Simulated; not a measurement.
# Collinear magnetic orders of HoAg, part 2 of 2

Aim: find out whether HoAg carries moments, and which collinear order costs least.

Plane-wave spin-polarised DFT; first run at PBE with U = 3.6 eV on Ho f; each input names its own settings.

So far, largest site moment (μB): step 2 (order 1, typed as ferro +) 3.24; step 3 (order 2, typed as antiferro q=(1/2,1/2,1/2) +−) 3.25.

In doubt: a part-filled 4f shell, where there is one, can sit in one of many states (steps 4, 5), so energies may not be the lowest and differences between runs may mislead; couplings from runs with rigid moments are approximate, which bears on exchange couplings and what follows from them; derivatives with an open 4f shell can jump between states (in some of the runs), which bears on exchange couplings and what follows from them.

## Step 4: Start 3: antiferro q=(0,1/2,1/2) +−

Level of this step: PBE with U = 3.6 eV on Ho f; plane-wave spin-polarised DFT, collinear, default PAW files, self-consistent single point.

The density is converged from the given moments; the state reached depends on that start.

The cell is doubled to 4 atoms to hold this order.

This run holds the same structure in another cell (a 7.200 → 3.600 Å, b 5.091 → 7.200 Å, α 60.0 → 45.0°, β 45.0 → 90.0°, γ 45.0 → 90.0°).

input.yaml

```yaml
crystal:
  lattice:
    - [3.6, 0.0, 0.0]
    - [0.0, 7.2, 0.0]
    - [0.0, 3.6, 3.6]
  atoms:
    - { symbol: Ho, position: [0.5, 0.0, 0.5], spin: 4.0 }
    - { symbol: Ho, position: [0.5, 0.5, 0.5], spin: -4.0 }
    - { symbol: Ag, position: [0.0, 0.0, 0.0] }
    - { symbol: Ag, position: [0.0, 0.5, 0.0] }
magnetization:
  spin_polarized: true
kpoints:
  mp_grid: { grid: [10, 5, 10] }
hamiltonian:
  xc: pbe
  hubbard: { sites: [{ species: Ho, l: f, u_eff: 3.6 }] }
scf:
  occupations: { method: fermi_dirac, width: 0.1 }
  lower_state_search: "off"
checkpoint:
  write: ground.run
  compress: false
  write_wavefunctions: false
  write_every: 100000
```

Started as:

```sh
$ dft run input.yaml --threads 2 --pin off --max-ram 5120MiB --backend cpu --events-out ev --progress --plain --runs-dir out
```

Numbers of over 12 decimals in the logs are rounded to 6 here.

What it wrote:

```text
[...]
Crystal: 4 atoms, lattice volume = 93.312 Å³
Basis set: ecut = 420 eV, 1813 PW (Γ)
Bands: 53, of which v1, the nominal top of the filled ones, is band 40 counted from 1 (39 counted from 0)
Symmetry: 16 space group operations
[...]
k-points: 72 of 500
[...]
Starting moments: Σ|m| = 8 μB on 2 of 4 sites
[...]
Per-site moments (μB) at R_I (Å): [(3.588385, 1.286048), (-3.588385, 1.286048), (-2.0781867334100553e-16, 1.286048), (2.194589938401457e-16, 1.286048)]
Free energy (F): -37820.013466 eV
[...]
Internal energy: -37819.796422 eV  (E = F + TS)
E sigma→0 (E₀):  -37819.904944 eV
Entropy (-TS):   -0.217044 eV (-54.261 meV/atom)
Fermi energy:    15.042708 eV
[...]
Occupation matrices written to <dir>
[key lines of the parts left out:]
SCF converged after 25 iterations
Magnetization: 0.0000 μB (40.0000 up, 40.0000 down)
```

Run time: 33 s. Hardware: 2 threads of Intel Xeon Platinum 8375C at 2.90GHz (Ice Lake), shared host; peak memory 0.86 GiB.

Site moment by atom:

```tsv
atom	site moment (μB)
Ho1	3.59
Ho2	-3.59
Ag3	0.00
Ag4	0.00
```

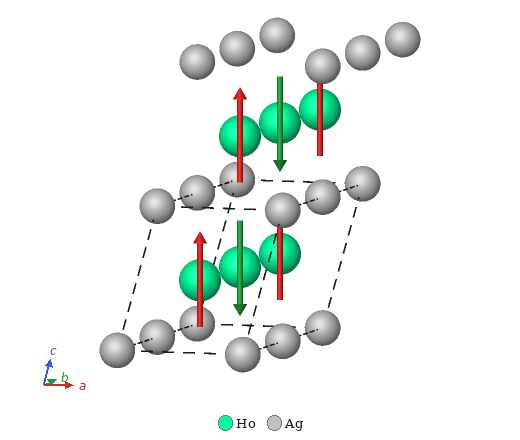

Site moment as arrows, the longest 3.59 μB. Up and down stand for the sign. Arrows give size and sign along the axis of quantisation, drawn up and down the page. The two directions have two colours. 1×1×2 cells are drawn. Some periodic images of atoms are drawn too.

The run ends antiferromagnetic, with moments up to 3.59 μB, 57.1 meV an atom below the first run in free energy.

## Step 5: Start 4: antiferro q=(0,0,1/2) +−

A self-consistent run from these starting moments shows which magnetic state they lead to.

This order needs a doubled cell of 4 atoms.

This run holds the same structure in another cell (b 7.200 → 3.600 Å, c 5.091 → 7.200 Å, α 45.0 → 90.0°).

input.yaml, the sections that differ from step 4:

```yaml
crystal:
  lattice:
    - [3.6, 0.0, 0.0]
    - [0.0, 3.6, 0.0]
    - [0.0, 0.0, 7.2]
  atoms:
    - { symbol: Ho, position: [0.5, 0.5, 0.25], spin: 4.0 }
    - { symbol: Ho, position: [0.5, 0.5, 0.75], spin: -4.0 }
    - { symbol: Ag, position: [0.0, 0.0, 0.0] }
    - { symbol: Ag, position: [0.0, 0.0, 0.5] }
kpoints:
  mp_grid: { grid: [10, 10, 5] }
# magnetization, hamiltonian, scf, checkpoint: as in step 4
```

What it wrote:

```text
[...]
Crystal: 4 atoms, lattice volume = 93.312 Å³
Basis set: ecut = 420 eV, 1809 PW (Γ)
Bands: 53, of which v1, the nominal top of the filled ones, is band 40 counted from 1 (39 counted from 0)
Symmetry: 16 space group operations
[...]
k-points: 63 of 500
[...]
Starting moments: Σ|m| = 8 μB on 2 of 4 sites
[...]
Per-site moments (μB) at R_I (Å): [(3.269903, 1.286048), (-3.269903, 1.286048), (9.340546319659934e-16, 1.286048), (-9.359305886962481e-16, 1.286048)]
Free energy (F): -37819.801972 eV
[...]
Internal energy: -37819.591270 eV  (E = F + TS)
E sigma→0 (E₀):  -37819.696621 eV
Entropy (-TS):   -0.210701 eV (-52.675 meV/atom)
Fermi energy:    14.886564 eV
[...]
Occupation matrices written to <dir>
[key lines of the parts left out:]
SCF converged after 26 iterations
Magnetization: 0.0000 μB (40.0000 up, 40.0000 down)
```

The job ended after 28 s (2 threads; peak memory 0.8 GiB).

The run ends antiferromagnetic, with moments up to 3.27 μB, 4.21 meV an atom below the first run in free energy.

## Step 6: Ranking

Lowest of the starts tried; no proof of the ground state. Ranking, by row:

```tsv
typed order	final state	order kept	energy over the lowest (meV an atom)	energy (meV a magnetic atom)	largest moment (μB)	net moment (μB a cell)	atoms
antiferro q=(0,1/2,1/2) +-	antiferromagnetic	yes	0	0	3.588	0	4
antiferro q=(0,0,1/2) +-	antiferromagnetic	yes	52.87	105.7	3.27	0	4
antiferro q=(1/2,1/2,1/2) +-	antiferromagnetic	yes	55.54	111.1	3.246	0	4
ferro +	ferromagnetic	yes	57.08	114.2	3.24	3.286	2
```

## Step 7: Check by the couplings

Couplings from a run on the lowest state (rigid moments), the nearest shells, then any above a tenth of the largest J:

```tsv
pair	distance (Å)	mean J (meV)	range within the shell (meV)
Ho–Ho	3.60	-0.129	0.50
Ho–Ho	5.09	-0.0394	0.012
Ho–Ho	6.24	0.0833	0
Ho–Ho	7.20	0.0265	0.033
Ho–Ho	8.05	0.0109	0.0054
Ho–Ho	8.82	0.00206	0
Ho–Ho	10.18	-0.00564	0
Ho–Ho	10.80	0.00315	0.0054
```

With E = −Σ J e·e over ordered pairs, summed pair by pair out to 11.38 Å, the orders cost (meV a magnetic atom):

```tsv
typed order	self-consistent	from the couplings
antiferro q=(0,1/2,1/2) +-	0.0	0.0
antiferro q=(0,0,1/2) +-	105.7	2.2
antiferro q=(1/2,1/2,1/2) +-	111.1	2.9
ferro +	114.2	2.4
```

## Step 8: Outcome

| Item | Value |
| --- | --- |
| lowest state found | antiferromagnetic (typed antiferro q=(0,1/2,1/2) +−) |
| largest site moment in that state | 3.59 μB |
| net moment a cell in that state | 0 μB |
| next state | antiferromagnetic, 106 meV a magnetic atom higher |

Of the runs that finished, the antiferromagnetic state from the start «antiferro q=(0,1/2,1/2) +−» lies lowest, with moments up to 3.59 μB, 106 meV a magnetic atom below the next, another antiferromagnetic state. The couplings rank the orders otherwise than the self-consistent runs; why was not tested.

To bear in mind: Only free energies at a smearing of 0.1 eV are compared; with states at the Fermi level the differences shift at zero width. Only 4 distinct collinear end states were compared; further patterns, canted and longer-period orders are not in the ranking. The cell is a database entry; whether it is the phase that this substance takes at low temperature was not checked, so the results belong to this structure alone. The program's own search for lower states was off in the run that this rests on. The orders lie much further apart than the couplings allow: they ended in unlike orbital states under U, so the ranking is not one of magnetic orders alone and the state may not be the lowest. Open f shells have many stationary orbital fillings and no spin–orbit coupling acts here, so the state need not be the lowest and spin-only moments miss the orbital part.

[Logs and program files are shortened in this print: banners, set-up blocks, solver, clock and traceback lines can be left out without a mark of their own.]

[Logs are printed without paths, hosts, clocks, repeated set-up lines and the standing remarks that a program may print on its own settings, such as how far it seeks lower states.]

[Hosts, paths, dates, database ids (printed as entryN), source tags and the programs' standing remarks are cut or masked in the printed files.]

[Where a cell is said to come from a database of computed structures, the database is the Materials Project.]
